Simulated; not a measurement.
# MgO (Fm-3m): Li_i (void), q = 0, part 2 of 2

Aim: the structure, spin and electronic states of Li_i (void) in MgO (Fm-3m) with charge 0. The model is a cell of 54 host atoms with 1 Li put in.

Plane-wave PAW DFT, r2SCAN; relaxation and single points of a defect supercell.

So far: The structure; Relaxation, r2SCAN.

## Step 2: Relaxation, r2SCAN (continued)

Level of this step: plane-wave PAW DFT, r2SCAN; relaxation of all atoms of a defect supercell; PAW set soft_1.

The steps of the relaxation:

```tsv
step	energy less that of the first step (eV)	largest force component (eV/Å)
1	0.0000	3.8734
2	-2.2079	2.5761
3	-3.7244	0.3184
4	-3.7577	0.0335
5	-3.7576	0.0299
6	-3.7577	0.0335
7	-3.7576	0.0298
8	-3.7579	0.0050
```

Relaxation steps 5, 7 were tried and not accepted.

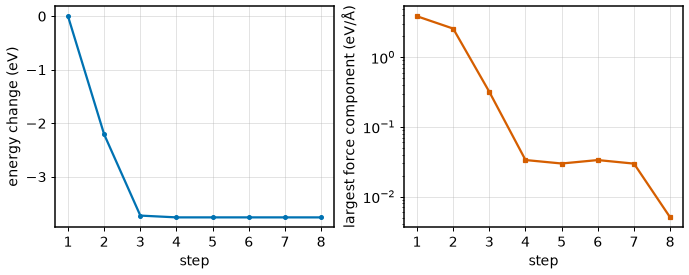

Energy and largest force along the relaxation.

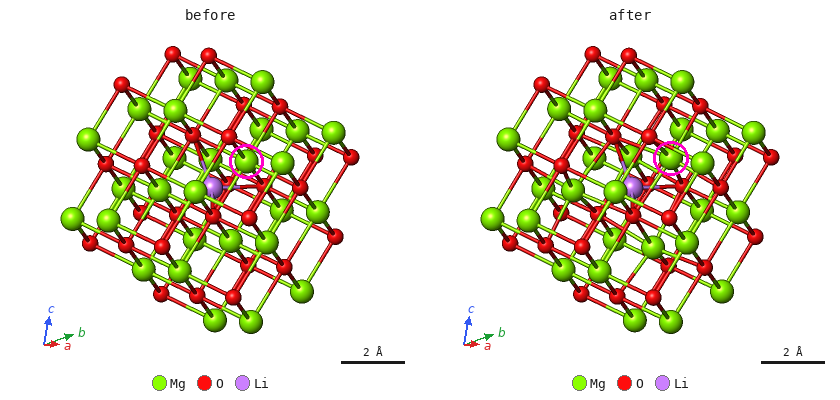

Before and after: the atoms that start within 5 Å of the centre. Mg25, which moves most, is ringed if it is among them.

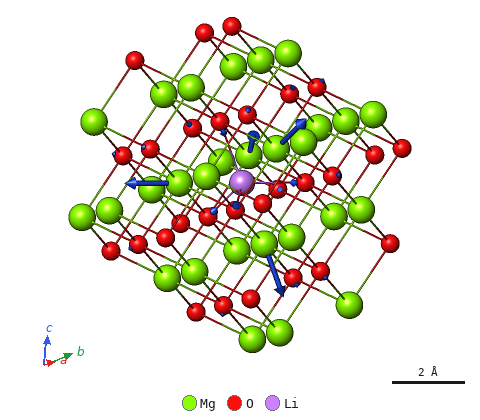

Displacements in the relaxation from the typed sites near the centre, exaggerated, the mean shift taken out; the longest in the cell stands for 0.23 Å.

The atoms that moved most (Å, from the sites as typed, ahead of the random displacement, the mean shift of all atoms taken out):

```tsv
atom	dx	dy	dz	length
Mg25	0.133	0.133	0.133	0.230
Mg7	0.130	-0.131	-0.131	0.226
Mg19	-0.131	0.130	-0.131	0.226
Mg29	-0.130	-0.131	0.129	0.225
O6	0.027	0.027	0.027	0.047
O24	0.025	-0.026	-0.027	0.045
O12	-0.026	0.025	-0.026	0.044
O2	-0.026	-0.026	0.024	0.044
```

The largest force component ends at 0.0050 eV/Å, within the tolerance of 0.02 eV/Å. The energy fell by 3.76 eV, counted from the randomly displaced start.

Neighbours of Li55 at the end:

```tsv
atom	distance (Å)
O2	1.775
O24	1.776
O12	1.776
O6	1.780
Mg25	2.047
Mg19	2.049
Mg7	2.049
Mg29	2.050
```

## Step 3: Levels and charges at this geometry

The relaxed structure is kept and the sampling changed to a 2×2×2 shifted mesh. This run also reports how far each state near the gap is spread, and the spin density at the nuclei.

The sampling is now a 2×2×2 shifted mesh.

q0_M1.point/input.yaml reads:

```yaml
crystal:
  checkpoint: "../q0_M1.relax.run"
  host: checkpoint
basis:
  ecutwfc: 500
  xc_grid: 2
hamiltonian:
  xc: r2scan
  pseudopotentials: { kind: paw, paw: { folder: soft_1 } }
kpoints:
  mp_grid: { grid: [2, 2, 2], shift: [0.5, 0.5, 0.5] }
magnetization:
  spin_polarized: true
  initial_magnetization: 1
  spin_locking: { lock_magnetization: hard }
scf:
  occupations: { method: fermi_dirac, width: 0.01 }
  max_iter: 100
output:
  forces: true
  eigenvalues: true
  charged_corrections:
    epsilon: 3.24
    static_epsilon: 10.37
    defect_position: [0.25, 0.25, 0.916667]
  eigenstates: { localisation: true }
  populations: true
  efg: {}
  band_densities: [{ bands: [v1, v1] }, { bands: [c1, c1] }]
  write_density: true
  write_potential: true
  volumetric_format: npy
checkpoint:
  read: "../q0_M1.relax.run"
  write: "../q0_M1.point.run"
  compress: false
  write_wavefunctions: false
  write_every: 100000
```

Launch:

```bash
dft run input.yaml --threads 4 --pin off --max-ram 7536MiB --backend cpu --events-out ev --progress --plain --runs-dir out
```

Numbers of over 12 decimals in the logs are rounded to 6 here.

What it wrote:

```text
[...]
crystal.checkpoint: the structure is that of <dir>, a `relax` run, at its step 8: its result, under r2scan at a charge of 0 e; 55 atoms read, 0 with a starting moment; crystal.structure_sha256 for this input is
[...]
Crystal: 55 atoms, lattice volume = 502.776 Å³
Basis set: ecut = 500 eV, 12675 PW (Γ), exchange–correlation on 144×144×144 points (8 copies of the dense FFT grid, shifted against one another)
Bands: 273, of which v1, the nominal top of the filled ones, is band 218 counted from 1 (217 counted from 0)
Symmetry: 1 space group operations
[...]
k-points: 4 of 8 (time reversal used)
[...]
Stability of the state it starts from, as read at its close in the collinear treatment: not read, because the mixer in use, unlike msr1, does not test its closes by its own steps (another_mixer); its run was given moments
Starting moments: Σ|m| = 1 μB on 55 of 55 sites; this step starts from the density that it was given
[...]
SCF iter   8: F=-67653.691947 eV  HF=-67653.691947 eV  |F-HF|=4.60e-9  |Δ(HF+E_count)|=   3.50e-7  Δρ=1.46e-6 (↑1.39e-6 ↓1.46e-6)  dr2=2.35e-8  dr2_τ=5.58e-10  dr2_m=4.09e-10  M=1.000 μB ∫|m|=1.014 μB  ethr=2.30e-11  ⟨swp⟩=8.9  Hψ=13021  notcnv=0
SCF 1 converged in 8 iterations: F = -67653.691947 eV  dr2 = 2.35e-8
[...]
this state was not tested for a lower state beside it, because the mixer in use, unlike msr1, does not test its closes by its own steps (another_mixer; see scf.mixing.algorithm and scf.lower_state_search)
SCF converged after 8 iterations
Magnetization: 1.0000 μB (218.0000 up, 217.0000 down)
Absolute magnetization: 1.0144 μB (∫|ρ↑−ρ↓|, with the PAW one-centre terms)
[...]
Per-site moments (μB) at R_I (Å): [(0.00547395, 0.864795), (0.011867, 0.732237), (0.00533815, 0.864800), [... 52 left out ...]
Free energy (F): -67653.691947 eV
[...]
Internal energy: -67653.691947 eV  (E = F + TS)
E sigma→0 (E₀):  -67653.691947 eV
Fermi energy:    14.341242 (↑ 15.082924, ↓ 10.828508) eV
[...]
--- Forces (eV/Å), atoms counted from 1 ---
  atom   1  Mg    -0.00208113    -0.00036112     0.01619175
  atom   2  O      0.01911768     0.02005041     0.00346692
  [... 3 atoms left out ...]
  atom   6  O     -0.01887849    -0.01800612    -0.01550027
  atom   7  Mg    -0.00724740     0.00476253     0.00357114
  [... 4 atoms left out ...]
  atom  12  O      0.01497353     0.00319374     0.01896221
  atom  13  Mg    -0.01719827     0.00297749     0.00416027
  [... 5 atoms left out ...]
  atom  19  Mg     0.00206627    -0.00569895     0.00252924
  [... 4 atoms left out ...]
  atom  24  O      0.00271157     0.01555958     0.01871828
  atom  25  Mg    -0.01593844    -0.01275703    -0.01462280
  [... 3 atoms left out ...]
  atom  29  Mg     0.00219069     0.00387032    -0.00518018
  [... 25 atoms left out ...]
  atom  55  Li    -0.01491671    -0.01710533    -0.01078749
  max |Σ_I F_I| component: 4.44e-2 eV/Å
--- PAW observables at the nuclei: V_zz in 10²¹ V/m², potentials from the cell's mean, atoms counted from 1 ---
  [... 2 lines on atoms farther from the defect left out ...]
  atom   2  O  V_zz =    -0.335763   η = 0.3167   by run symmetry: allowed
            electrostatic potential = -624.281740 V   contact ρ = 2154.213297 e/Å³   contact ρ_s (e/Å³): all electrons +0.958854, valence +0.928818
  [... 6 lines on atoms farther from the defect left out ...]
  atom   6  O  V_zz =    -0.208146   η = 0.0116   by run symmetry: allowed
[...]
atom   7  Mg V_zz =    +1.070162   η = 0.0259   by run symmetry: allowed
[...]
atom  12  O  V_zz =    -0.333355   η = 0.3256   by run symmetry: allowed
[...]
atom  13  Mg V_zz =    +0.124719   η = 0.0456   by run symmetry: allowed
[...]
atom  19  Mg V_zz =    +1.068866   η = 0.0277   by run symmetry: allowed
[...]
atom  24  O  V_zz =    -0.331189   η = 0.3205   by run symmetry: allowed
[...]
atom  25  Mg V_zz =    +1.133007   η = 0.0029   by run symmetry: allowed
[...]
atom  29  Mg V_zz =    +1.065526   η = 0.0273   by run symmetry: allowed
[...]
atom  55  Li V_zz =    +0.012737   η = 0.1369   by run symmetry: allowed
[...]
--- Band table (eV; the first three rows and the last of 8) ---
[...]
[... further k-points left out ...]
--- Löwdin populations: 55 sites ---
  site symbol       q [e]    m [muB]
     0     Mg      8.4551     0.0213
     1      O      7.4168     0.0158
  [... 3 atoms left out ...]
     5      O      7.4170     0.0166
     6     Mg      8.4583     0.0219
  [... 4 atoms left out ...]
    11      O      7.4167     0.0159
    12     Mg      8.4549     0.0211
  [... 5 atoms left out ...]
    18     Mg      8.4583     0.0219
  [... 4 atoms left out ...]
    23      O      7.4168     0.0159
    24     Mg      8.4579     0.0215
  [... 3 atoms left out ...]
    28     Mg      8.4583     0.0220
  [... 25 atoms left out ...]
    54     Li      2.2904     0.0260
  spilling = 0.008723 (of n_electrons = 435.000000)
--- Band densities, each state counted as filled ---
  window                                       electrons  max residual (eV)  cut levels
  bands: [v1, v1]                    1.000000 + 1.000000             3.3e-5           0
  bands: [c1, c1]                    1.000000 + 1.000000             4.3e-5           0
```

Run time: 2 min. Hardware: 4 threads of Arm Neoverse V2, shared host; peak memory 3.9 GiB.

Under r2SCAN at a 2×2×2 shifted mesh the largest force component on this structure is 0.03 eV/Å.

From eigenstates.tsv, first k-point; energies on the run's zero. The participation number counts the atoms that a state is spread over, of 55; bands count from 0.

```tsv
spin	band	energy (eV)	occupation	participation	largest share on	share
down	211	7.257	1.00	23.2	O16	0.09
down	212	7.337	1.00	24.1	O52	0.10
down	213	7.431	1.00	29.0	O50	0.05
down	214	7.431	1.00	28.9	O26	0.05
down	215	7.727	1.00	28.5	O50	0.06
down	216	7.727	1.00	28.5	O46	0.06
down	217	13.923	0.00	54.4	O26	0.02
down	218	15.825	0.00	53.9	O6	0.02
down	219	16.528	0.00	49.2	O12	0.04
down	220	16.528	0.00	49.3	O2	0.05
down	221	16.538	0.00	48.1	O6	0.06
up	212	7.310	1.00	23.7	O52	0.10
up	213	7.401	1.00	28.9	O50	0.05
up	214	7.401	1.00	28.9	O34	0.05
up	215	7.696	1.00	28.4	O50	0.06
up	216	7.696	1.00	28.4	O46	0.06
up	217	13.836	1.00	54.4	O26	0.02
up	218	15.743	0.00	53.8	O6	0.02
up	219	16.440	0.00	49.0	O12	0.04
up	220	16.440	0.00	49.0	O2	0.05
up	221	16.451	0.00	48.0	O6	0.06
up	222	16.577	0.00	51.0	O26	0.04
```

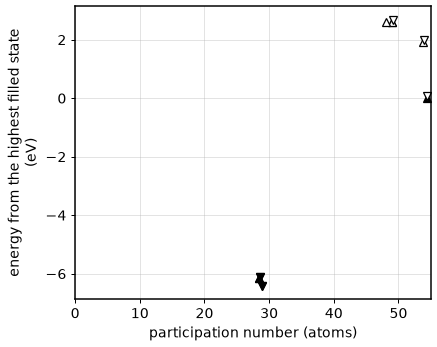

States next to the filling edge at the first k-point: energy against spread. Filled marks are occupied, open marks empty; triangles up and down are the spins.

Löwdin populations of the atoms near the centre, and their excess over far atoms of the same element, which can also hold differences between inequivalent host sites (the log counts sites from 0):

```tsv
atom	distance from the centre (Å)	electrons	excess
Li55	0.01	2.290	-
O12	1.77	7.417	-0.016
O2	1.78	7.417	-0.016
O6	1.78	7.417	-0.016
O24	1.78	7.417	-0.016
Mg7	2.04	8.458	0.004
Mg25	2.05	8.458	0.004
Mg29	2.05	8.458	0.004
```

The atoms' spheres hold 0.46 of the 1 μB, none over 0.02 μB.

Isotropic hyperfine couplings from the contact spin densities (Fermi contact term with core polarisation, no dipolar part), the largest:

```tsv
atom	isotope	distance from the centre (Å)	contact spin density (e/Å³)	A (MHz)
O6	17O	1.78	0.997	-89.5
O12	17O	1.77	0.961	-86.3
O24	17O	1.78	0.961	-86.3
O2	17O	1.78	0.959	-86.1
O26	17O	5.46	0.918	-82.5
O30	17O	3.50	0.910	-81.8
O8	17O	3.50	0.910	-81.7
O20	17O	3.51	0.910	-81.7
O48	17O	3.50	0.897	-80.6
O36	17O	3.52	0.897	-80.5
```

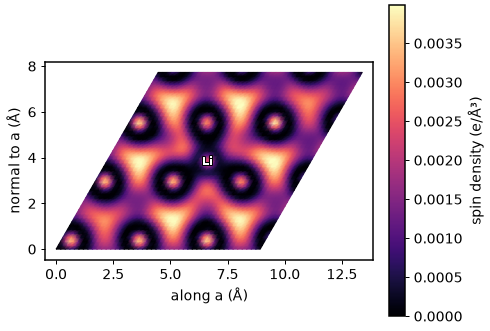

Spin density in the ac plane at fractional y = 0.250, through the centre, with atoms of Li within 0.45 Å of it.

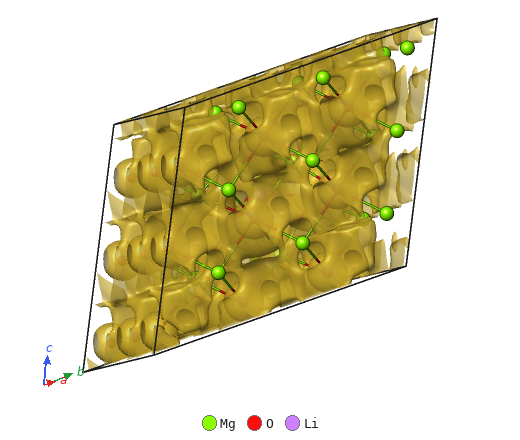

Surface of spin density = 0.0019 e/Å³, which holds about 70 % of the integral of its size. Bonds to atoms that aren't drawn are left out.

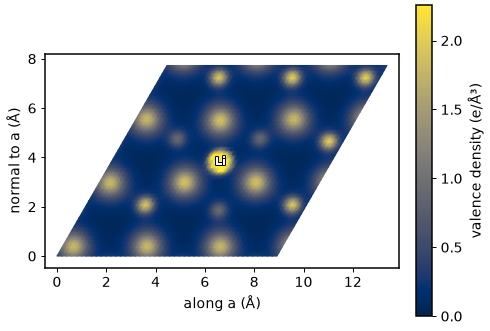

Valence density in the ac plane at fractional y = 0.250, through the centre, with atoms of Li within 0.45 Å of it. It is the smooth field of the valence electrons, not physical close to the nuclei.

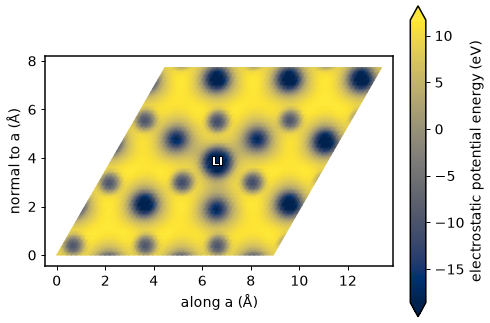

Electrostatic potential energy in the ac plane at fractional y = 0.250, through the centre, with atoms of Li within 0.45 Å of it. With pseudopotentials it is smooth inside the atoms' cores, unlike the true potential.

From the caveats of place-levels on the r2SCAN run of this state at a 2×2×2 shifted mesh, each cut to its opening words:

- charge 0 (1 μB): a band-filling correction moves a carrier to the host's band edge, which changes its energy by -0.788 eV
- charge 0 (1 μB): its alignment with the host at atomic sites is doubtful: the mean over the far sites moves by -0.0839 eV from their farther parts to their nearer, more than [...]
- charge 0 (1 μB): its moments are held at its close (magnetization.spin_locking), by a field of 0.418 eV a Bohr magneton, and its energy and levels are of the state that this [...]
- charge 0 (1 μB): flagged: stability check not made

## Step 4: Results

```yaml
charge: 0
total_moment: 1.00 μB, locked in the input
energy_gained_in_the_first_finished_relaxation_of_this_state_as_set_up: 3.76 eV, from the start as set up
largest_displacement_from_the_places_given_at_the_start: 0.23 Å
neighbours_of_li55: O 1.78, O 1.78, O 1.78, O 1.78, Mg 2.05, Mg 2.05, Mg 2.05, Mg 2.05 Å
states_at_the_filling_edge: highest filled above lowest empty
```

**Reading.** At charge 0 the cell relaxes by 3.76 eV from its start (a figure that depends in part on that start) in its first finished relaxation; after the last one (r2SCAN) atoms stand up to 0.23 Å from the places given at the start. place-levels (r2SCAN) holds charge 0 at 1 μB, and puts (+1/0) at 5.72 eV (with band filling) above the valence top, with a gap of 5.68 eV. The energy fell by 3.758 eV from the randomly displaced start; against the sites as typed, Mg25 ends farthest off, by 0.23 Å, once the mean shift is taken out. Under r2SCAN at a 2×2×2 shifted mesh, the highest filled level lies above the lowest empty one, over k-points or spin channels, under a smearing of 0.01 eV. Under r2SCAN at a 2×2×2 shifted mesh, the place-levels run that reads this state adds a band-filling term of -0.79 eV, which it does where it finds carriers beyond a band edge of the host. Under r2SCAN the spin or a carrier reads as spread out; as far as it is, those hyperfine couplings shrink as the cell grows and aren't those of a centre alone. Keep in mind: the images are only 8.9 Å apart; r2SCAN makes the gap too small and tends to spread out bound carriers.

[Logs are printed without paths, hosts, clocks, repeated set-up lines and the standing remarks that a program may print on its own settings, such as how far it seeks lower states.]

[Hosts, paths, dates, database ids (printed as entryN), source tags and the programs' standing remarks are cut or masked in the printed files.]

[A defect's name tells the site on which it was built; relaxed atoms can leave that site.]

[For some hosts the program warned that the k-mesh of the response run may be too coarse for force constants and the static dielectric constant; such warnings are not shown here.]
